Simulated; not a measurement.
**C3H9Al: geometry relaxation**

System: C3H9Al.
Method: RKS PBE0-D4/def2-TZVP.

Figures and captions count atoms from 1; the log counts them from 0 in places.

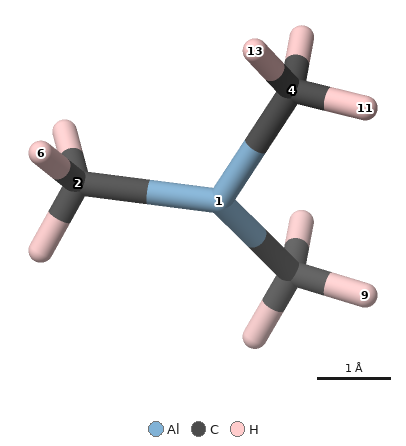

*The starting structure (stick view, seen at a tilt; atoms are numbered from 1 in the order of the input). Sticks mark near contacts.*

**Key numbers**

| quantity | value |
| --- | --- |
| outcome | converged |
| total energy | −9849.7261 eV |
| mean-field energy | −9849.5544 eV |
| dispersion energy | −0.1717 eV |
| SCF solution under orbital rotations | stable |
| largest force (length of the vector) at the end | 0.001 eV/Å |
| dipole moment | 0.01 D |
| hardware | 4 CPU threads and a GPU, shared host |
| wall time | 4.6 s (CPU time 8.2 s) |
| peak memory | 1.3 GiB |

**Input file**
```yaml
crystal:
  periodic: [false, false, false]
  atoms:
    - {symbol: Al, position_ang: [-0.046723, -0.946062, 0.253167]}
    - {symbol: C, position_ang: [1.693972, -1.483555, 1.030961]}
    - {symbol: C, position_ang: [-0.504384, -1.688469, -1.524474]}
    - {symbol: C, position_ang: [-1.586334, -0.825265, 1.492374]}
    - {symbol: H, position_ang: [2.529154, -1.378915, 0.327427]}
    - {symbol: H, position_ang: [1.953060, -0.918519, 1.934865]}
    - {symbol: H, position_ang: [1.679896, -2.538168, 1.327976]}
    - {symbol: H, position_ang: [0.317085, -1.728379, -2.245952]}
    - {symbol: H, position_ang: [-1.355499, -1.202840, -2.012699]}
    - {symbol: H, position_ang: [-0.809842, -2.729268, -1.355198]}
    - {symbol: H, position_ang: [-2.462764, -0.316908, 1.077595]}
    - {symbol: H, position_ang: [-1.904545, -1.856965, 1.691208]}
    - {symbol: H, position_ang: [-1.373253, -0.381317, 2.469313]}
basis:
  gaussian: {orbitals: def2-TZVP}
hamiltonian: {xc: pbe0, dispersion: d4}
relax: {f_tol: 0.005, max_steps: 200}
```

Launched with:
```bash
dft run in.yaml --threads 4 --pin off --events-out ev --progress --plain --max-ram 63488MiB --backend cuda --devices 0, --max-vram 37GiB
```

**What the program printed**
```
Functional definition: PBE0
  name "PBE0"
  cite "Adamo & Barone, J. Chem. Phys. 110, 6158 (1999) doi:10.1063/1.478522"
  cite "Perdew, Burke & Ernzerhof, Phys. Rev. Lett. 77, 3865 (1996) doi:10.1103/PhysRevLett.77.3865"
  parent pbe
  parameter a = 0.25
  parameter kappa = 0.804
  parameter beta = 0.06672455060314922
  exchange = (1 - a)*pbe_x(kappa = kappa, mu = beta*pi^2/3) + a*exact_x
  correlation = pbe_c(beta = beta)
1215 factors; their error is unknown
mean field evaluation 1: about -9833.3751 eV, gradient 8.4e1 eV
mean field evaluation 2: about -9827.9000 eV, gradient 8.9e1 eV
mean field evaluation 4: about -9849.3054 eV, gradient 1.8e0 eV
mean field evaluation 8: about -9849.3141 eV, gradient 1.1e-1 eV
mean field evaluation 16: about -9849.3144 eV, gradient 7.8e-5 eV
mean field -9849.31436473 eV, -361.9556267987 hartree, gradient 7.8e-5 eV, S^2 0.000000; 0 other end points of the search recorded, 0 dependent functions left out
the calculation of the forces begins
reference -9849.31440019 eV, -361.9556281019 hartree; 20, 20 occupied and 164, 164 virtual orbitals, 1215 factors
relax step   1: F+E_penalty+E_count = -9849.48804056 eV  Δ(F+E_penalty+E_count) = +0.000e0 eV  max|allowed force component| = 1.629e0 eV/Å  Δτ_max = 0.0000 Å  (26 SCF iters, accepted)
these checks for a lower state are left out or cut short: starts, cluster_reference, orbital_swaps, neighbouring_geometries, increment
1215 factors; their error is unknown
mean field -9849.48226128 eV, -361.9617968831 hartree, gradient 1.1e-5 eV, S^2 0.000000; 0 other end points of the search recorded, 0 dependent functions left out
the calculation of the forces begins
reference -9849.48229662 eV, -361.9617981817 hartree; 20, 20 occupied and 164, 164 virtual orbitals, 1215 factors
relax step   2: F+E_penalty+E_count = -9849.65436525 eV  Δ(F+E_penalty+E_count) = -1.663e-1 eV  max|allowed force component| = 2.058e-1 eV/Å  Δτ_max = 0.1946 Å  (27 SCF iters, accepted)
these checks for a lower state are left out or cut short: starts, cluster_reference, orbital_swaps, neighbouring_geometries, increment
1215 factors; their error is unknown
mean field -9849.52464566 eV, -361.9633544803 hartree, gradient 9.1e-6 eV, S^2 0.000000; 0 other end points of the search recorded, 0 dependent functions left out
the calculation of the forces begins
reference -9849.52468113 eV, -361.9633557839 hartree; 20, 20 occupied and 164, 164 virtual orbitals, 1215 factors
relax step   3: F+E_penalty+E_count = -9849.69680922 eV  Δ(F+E_penalty+E_count) = -4.244e-2 eV  max|allowed force component| = 1.639e-1 eV/Å  Δτ_max = 0.0872 Å  (27 SCF iters, accepted)
these checks for a lower state are left out or cut short: starts, cluster_reference, orbital_swaps, neighbouring_geometries, increment
1215 factors; their error is unknown
mean field evaluation 32: about -9849.4049 eV, gradient 7.2e0 eV
mean field -9849.54880038 eV, -361.9642421499 hartree, gradient 1.1e-5 eV, S^2 0.000000; 0 other end points of the search recorded, 0 dependent functions left out
the calculation of the forces begins
reference -9849.54883574 eV, -361.9642434496 hartree; 20, 20 occupied and 164, 164 virtual orbitals, 1215 factors
relax step   4: F+E_penalty+E_count = -9849.72077374 eV  Δ(F+E_penalty+E_count) = -2.396e-2 eV  max|allowed force component| = 3.484e-1 eV/Å  Δτ_max = 0.1281 Å  (27 SCF iters, accepted)
these checks for a lower state are left out or cut short: starts, cluster_reference, orbital_swaps, neighbouring_geometries, increment
1215 factors; their error is unknown
mean field -9849.55004267 eV, -361.9642878032 hartree, gradient 5.6e-6 eV, S^2 0.000000; 0 other end points of the search recorded, 0 dependent functions left out
the calculation of the forces begins
reference -9849.55007807 eV, -361.9642891042 hartree; 20, 20 occupied and 164, 164 virtual orbitals, 1215 factors
relax step   5: F+E_penalty+E_count = -9849.72171937 eV  Δ(F+E_penalty+E_count) = -9.456e-4 eV  max|allowed force component| = 3.760e-1 eV/Å  Δτ_max = 0.0335 Å  (29 SCF iters, accepted)
these checks for a lower state are left out or cut short: starts, cluster_reference, orbital_swaps, neighbouring_geometries, increment
1215 factors; their error is unknown
mean field -9849.55430119 eV, -361.9644443009 hartree, gradient 6.1e-6 eV, S^2 0.000000; 0 other end points of the search recorded, 0 dependent functions left out
the calculation of the forces begins
reference -9849.55433658 eV, -361.9644456015 hartree; 20, 20 occupied and 164, 164 virtual orbitals, 1215 factors
relax step   6: F+E_penalty+E_count = -9849.72596780 eV  Δ(F+E_penalty+E_count) = -4.248e-3 eV  max|allowed force component| = 1.475e-2 eV/Å  Δτ_max = 0.0149 Å  (29 SCF iters, accepted)
these checks for a lower state are left out or cut short: starts, cluster_reference, orbital_swaps, neighbouring_geometries, increment
1215 factors; their error is unknown
mean field -9849.55436774 eV, -361.9644467467 hartree, gradient 5.9e-6 eV, S^2 0.000000; 0 other end points of the search recorded, 0 dependent functions left out
the calculation of the forces begins
reference -9849.55440312 eV, -361.9644480469 hartree; 20, 20 occupied and 164, 164 virtual orbitals, 1215 factors
relax step   7: F+E_penalty+E_count = -9849.72603085 eV  Δ(F+E_penalty+E_count) = -6.306e-5 eV  max|allowed force component| = 1.287e-3 eV/Å  Δτ_max = 0.0058 Å  (29 SCF iters, accepted)
1215 factors; their error is unknown
mean field evaluation 64: about -9849.5015 eV, gradient 4.4e0 eV
```

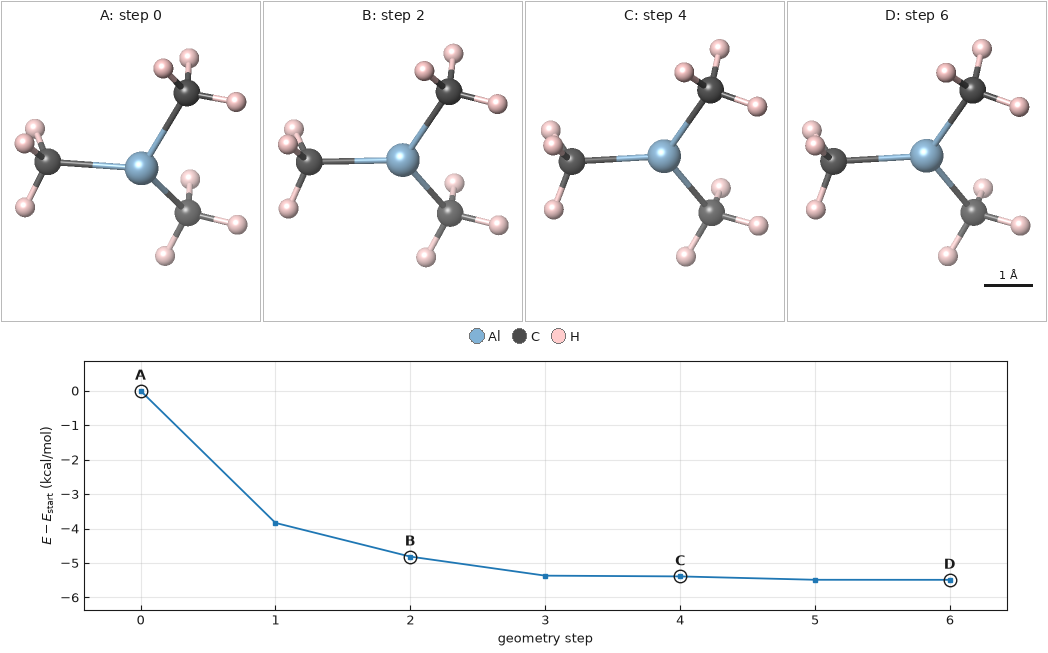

*Frames of the relaxation (ball-and-stick view, seen at a tilt) above the curves, on which the letters mark them (the first geometry is step 0 here and step 1 in the log).*

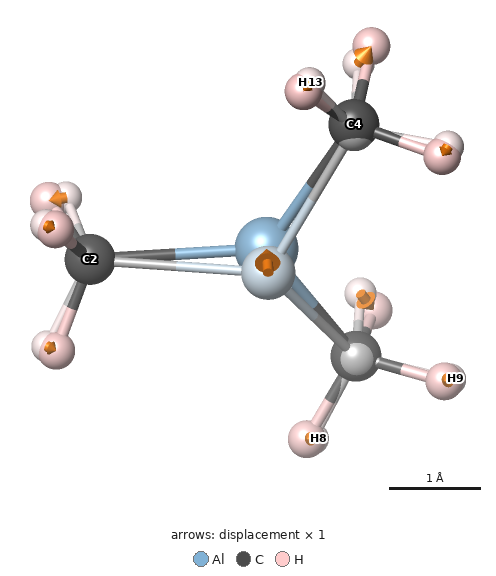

*Start (faint) and end (solid) with the displacements as orange arrows, at true length (ball-and-stick view, seen at a tilt). The two geometries are laid on each other by the best rigid fit.*

The energy falls by 5.49 kcal/mol in 6 geometry steps. The largest force component goes from 1.6 to 0.0013 eV/Å. Al1 moves most after the best rigid fit: 0.41 Å. By element the largest moves are Al 0.41 Å, H 0.29 Å, C 0.06 Å. Distances before and after: Al1–C2 1.981 → 1.959 Å. Among the angles that change: C3–Al1–C4 113.9° → 119.4°, Al1–C3–H10 106.3° → 110.0°, C2–Al1–C3 117.0° → 120.3°. (Atoms are counted from 1 in the order of the input.)

```
mean field -9849.55436774 eV, -361.9644467467 hartree, gradient 2.0e-5 eV, S^2 0.000000; 1 other end points of the search recorded, 0 dependent functions left out
the calculation of the forces begins
reference -9849.55440312 eV, -361.9644480469 hartree; 20, 20 occupied and 164, 164 virtual orbitals, 1215 factors
Total energy: -9849.72606623 eV, -361.9707565500 hartree
Atom 0 at    -0.127687    -1.335745     0.335544 Å, force     0.000333    -0.001287     0.000497 eV/Å
Atom 1 at     1.695067    -1.494007     1.034405 Å, force     0.000372     0.000348     0.000028 eV/Å
Atom 2 at    -0.503414    -1.745083    -1.542797 Å, force    -0.000214     0.000307     0.000524 eV/Å
Atom 3 at    -1.605875    -0.865390     1.531626 Å, force     0.000179    -0.000004    -0.000604 eV/Å
Atom 4 at     2.457200    -1.294840     0.275688 Å, force    -0.000872    -0.000088     0.000184 eV/Å
Atom 5 at     1.879726    -0.833331     1.886216 Å, force    -0.000599    -0.000291    -0.000609 eV/Å
Atom 6 at     1.869529    -2.517319     1.390222 Å, force     0.000459     0.000595    -0.000008 eV/Å
Atom 7 at     0.377257    -1.655439    -2.184450 Å, force     0.000713     0.000206     0.000384 eV/Å
Atom 8 at    -1.292666    -1.110223    -1.956624 Å, force    -0.000068    -0.000062     0.000004 eV/Å
Atom 9 at    -0.859510    -2.778612    -1.636871 Å, force    -0.000725     0.000268     0.000303 eV/Å
Atom 10 at    -2.363676    -0.252435     1.034365 Å, force    -0.000044    -0.000064    -0.000008 eV/Å
Atom 11 at    -2.119009    -1.774817     1.868472 Å, force    -0.000353    -0.000019    -0.000771 eV/Å
Atom 12 at    -1.277119    -0.337389     2.430768 Å, force     0.000818     0.000090     0.000076 eV/Å
Dipole moment:     0.000269     0.001221    -0.000255 e Å
```

**Trajectory as extended XYZ (Å, eV, eV/Å), 7 frames, from step=1 to step=7**
```
13
Properties=species:S:1:pos:R:3:forces:R:3 step=1 energy=-9849.48804
Al   -0.0467   -0.9461    0.2532   -0.3407  -1.6290   0.3436
C     1.6940   -1.4836    1.0310    0.2162   0.6511  -0.1087
C    -0.5044   -1.6885   -1.5245    0.1075   0.4736  -0.1552
C    -1.5863   -0.8253    1.4924    0.0733   0.5012  -0.0591
H     2.5292   -1.3789    0.3274   -0.0447   0.0111   0.0684
H     1.9531   -0.9185    1.9349    0.0073  -0.0305  -0.0762
H     1.6799   -2.5382    1.3280   -0.2549  -0.0294  -0.0828
H     0.3171   -1.7284   -2.2460   -0.0026   0.0565   0.0297
H    -1.3555   -1.2028   -2.0127    0.0364   0.0101   0.0073
H    -0.8098   -2.7293   -1.3552    0.0196   0.0109   0.1781
H    -2.4628   -0.3169    1.0776    0.0344   0.0114   0.0122
H    -1.9045   -1.8570    1.6912    0.1226  -0.0716  -0.1099
H    -1.3733   -0.3813    2.4693    0.0255   0.0347  -0.0473
13
Properties=species:S:1:pos:R:3:forces:R:3 step=2 energy=-9849.65437
Al   -0.0821   -1.1331    0.2940   -0.0068  -0.0245   0.0045
C     1.7180   -1.4702    1.0358   -0.1630   0.1907  -0.1130
C    -0.5053   -1.6891   -1.5513    0.0784   0.1272   0.2058
C    -1.6030   -0.8133    1.5096    0.2053   0.0260  -0.1479
H     2.5427   -1.3595    0.3239   -0.1044  -0.0091   0.0096
H     1.9649   -0.8978    1.9360   -0.0782  -0.0301  -0.0638
H     1.6942   -2.5261    1.3297    0.0887  -0.0939   0.0587
H     0.3277   -1.7041   -2.2596   -0.0047   0.0169   0.0898
H    -1.3530   -1.1824   -2.0224    0.0429   0.0006   0.0946
H    -0.8116   -2.7324   -1.3965   -0.0522  -0.1074  -0.1502
H    -2.4630   -0.2942    1.0757    0.0901  -0.0370  -0.0368
H    -1.9309   -1.8405    1.7186   -0.1483  -0.0308   0.1178
H    -1.3689   -0.3521    2.4730    0.0522  -0.0285  -0.0691
13
Properties=species:S:1:pos:R:3:forces:R:3 step=3 energy=-9849.69681
Al   -0.0983   -1.2031    0.3082    0.0080   0.0157  -0.0016
C     1.7064   -1.4795    1.0343   -0.0968   0.0062  -0.0365
C    -0.5027   -1.7047   -1.5460    0.0098  -0.0972   0.1017
C    -1.6005   -0.8289    1.5151    0.0515  -0.1304  -0.0147
H     2.5112   -1.3392    0.3069   -0.0465  -0.0162   0.0049
H     1.9334   -0.8775    1.9189   -0.0365  -0.0242  -0.0231
H     1.7423   -2.5332    1.3490    0.0794   0.0507   0.0140
H     0.3454   -1.6673   -2.2357   -0.0206  -0.0059   0.0600
H    -1.3381   -1.1595   -1.9945    0.0149  -0.0123   0.0472
H    -0.8160   -2.7610   -1.4788    0.0198   0.1171  -0.1255
H    -2.4308   -0.2853    1.0554    0.0376  -0.0305  -0.0163
H    -1.9879   -1.8271    1.7833   -0.0387   0.1639   0.0385
H    -1.3345   -0.3284    2.4506    0.0182  -0.0368  -0.0486
13
Properties=species:S:1:pos:R:3:forces:R:3 step=4 energy=-9849.72077
Al   -0.1204   -1.2929    0.3259   -0.0017  -0.1243   0.0350
C     1.6935   -1.4931    1.0336    0.0649   0.0654   0.0047
C    -0.5047   -1.7379   -1.5388    0.0716   0.3205  -0.1256
C    -1.6033   -0.8613    1.5249    0.0367   0.3484  -0.0270
H     2.4704   -1.3128    0.2837   -0.0269   0.0204   0.0262
H     1.8918   -0.8506    1.8974   -0.0022   0.0007  -0.0427
H     1.8372   -2.5235    1.3803   -0.0213  -0.0437   0.0048
H     0.3685   -1.6444   -2.1934   -0.0480  -0.0063   0.0351
H    -1.3122   -1.1286   -1.9623    0.0625  -0.0425   0.0387
H    -0.8369   -2.7735   -1.6046   -0.0756  -0.2444  -0.0093
H    -2.3858   -0.2693    1.0351    0.0649  -0.0446   0.0319
H    -2.0810   -1.7819    1.8588   -0.1068  -0.2196   0.0764
H    -1.2874   -0.3248    2.4260   -0.0181  -0.0301  -0.0482
13
Properties=species:S:1:pos:R:3:forces:R:3 step=5 energy=-9849.72172
Al   -0.1152   -1.3242    0.3368   -0.3760  -0.0063  -0.1350
C     1.6886   -1.4896    1.0309    0.2448   0.0004   0.0877
C    -0.4989   -1.7467   -1.5478    0.0494   0.1037   0.1296
C    -1.6055   -0.8637    1.5383    0.1319   0.0372  -0.1030
H     2.4570   -1.2979    0.2763   -0.0040   0.0024   0.0077
H     1.8794   -0.8364    1.8873    0.0018  -0.0023  -0.0086
H     1.8506   -2.5161    1.3830    0.0075  -0.0150   0.0070
H     0.3792   -1.6593   -2.1942   -0.0181  -0.0022   0.0127
H    -1.2915   -1.1142   -1.9590    0.0077  -0.0015  -0.0046
H    -0.8550   -2.7791   -1.6312   -0.0152  -0.0578  -0.0058
H    -2.3649   -0.2547    1.0384    0.0030   0.0022   0.0083
H    -2.1119   -1.7772    1.8678   -0.0254  -0.0499   0.0221
H    -1.2820   -0.3356    2.4400   -0.0072  -0.0109  -0.0180
13
Properties=species:S:1:pos:R:3:forces:R:3 step=6 energy=-9849.72597
Al   -0.1279   -1.3315    0.3343    0.0147   0.0029   0.0046
C     1.6946   -1.4931    1.0340    0.0000  -0.0128   0.0036
C    -0.5031   -1.7439   -1.5432   -0.0016   0.0043  -0.0062
C    -1.6057   -0.8641    1.5315   -0.0043   0.0063   0.0010
H     2.4593   -1.2970    0.2772   -0.0033   0.0030  -0.0040
H     1.8819   -0.8356    1.8876   -0.0044   0.0040  -0.0008
H     1.8640   -2.5181    1.3884   -0.0002   0.0045  -0.0014
H     0.3765   -1.6543   -2.1865    0.0019   0.0013   0.0050
H    -1.2944   -1.1126   -1.9589    0.0010  -0.0046   0.0037
H    -0.8559   -2.7789   -1.6332   -0.0050  -0.0016  -0.0028
H    -2.3669   -0.2538    1.0359    0.0022  -0.0056   0.0004
H    -2.1139   -1.7762    1.8685   -0.0059  -0.0009  -0.0004
H    -1.2787   -0.3355    2.4310    0.0047  -0.0009  -0.0027
13
Properties=species:S:1:pos:R:3:forces:R:3 step=7 energy=-9849.72603
Al   -0.1277   -1.3357    0.3355    0.0003  -0.0013   0.0005
C     1.6951   -1.4940    1.0344    0.0004   0.0003   0.0000
C    -0.5034   -1.7451   -1.5428   -0.0002   0.0003   0.0005
C    -1.6059   -0.8654    1.5316    0.0002   0.0000  -0.0006
H     2.4572   -1.2948    0.2757   -0.0009  -0.0001   0.0002
H     1.8797   -0.8333    1.8862   -0.0006  -0.0003  -0.0006
H     1.8695   -2.5173    1.3902    0.0005   0.0006   0.0000
H     0.3773   -1.6554   -2.1845    0.0007   0.0002   0.0004
H    -1.2927   -1.1102   -1.9566   -0.0001  -0.0001   0.0000
H    -0.8595   -2.7786   -1.6369   -0.0007   0.0003   0.0003
H    -2.3637   -0.2524    1.0344    0.0000  -0.0001   0.0000
H    -2.1190   -1.7748    1.8685   -0.0004   0.0000  -0.0008
H    -1.2771   -0.3374    2.4308    0.0008   0.0001   0.0001
```

Hardware used: one NVIDIA H100 GPU, with 4 threads of AMD EPYC 7R13. The machine and GPU were shared, and the program was a development build.
